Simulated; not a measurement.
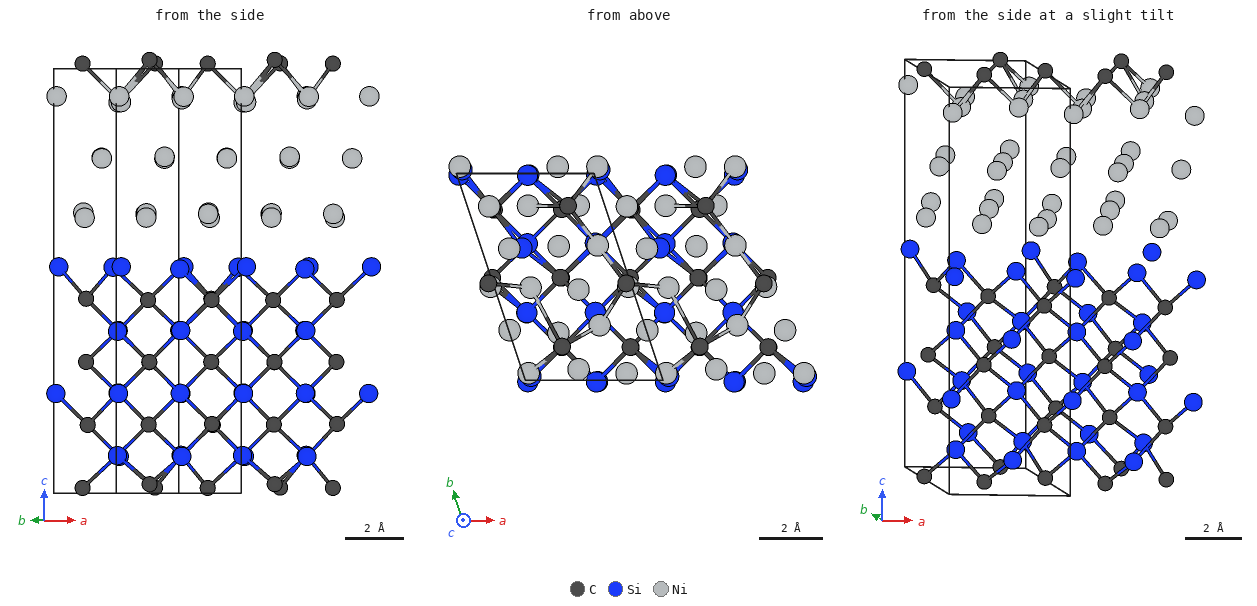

A ball-and-stick picture of a periodic stack of two materials, seen from the side, from above and from the side at a slight tilt; the box is the simulation cell in a reduced setting, and 2×1 cells are drawn in the plane (a layer on the cell's face shows at both ends).

What is joined to what, and on which faces?

SiC (1 0 0) (F-43m, 24 atoms) and Ni (1 1 1) (Fm-3m, 15 atoms).

Give the in-plane cell and the period of the stack.

The in-plane vectors are 4.38 and 6.92 Å long, those of SiC, to which Ni is strained; the stack repeats after 14.9 Å.

The atoms and the stacking vector were relaxed with DFT PBE, scalar-relativistic, plane waves, PAW, the in-plane cell held. The two parents, named as they started, are listed structures, not always the stable forms, and thin layers can change their stacking on relaxation.

Time and hardware: the PBE cell relaxation behind this (39 atoms in its input) took 29 min on 8 threads of Intel Xeon 6975P-C (Granite Rapids), with a peak memory of 9 GiB. The host was shared, and the program was a development build.
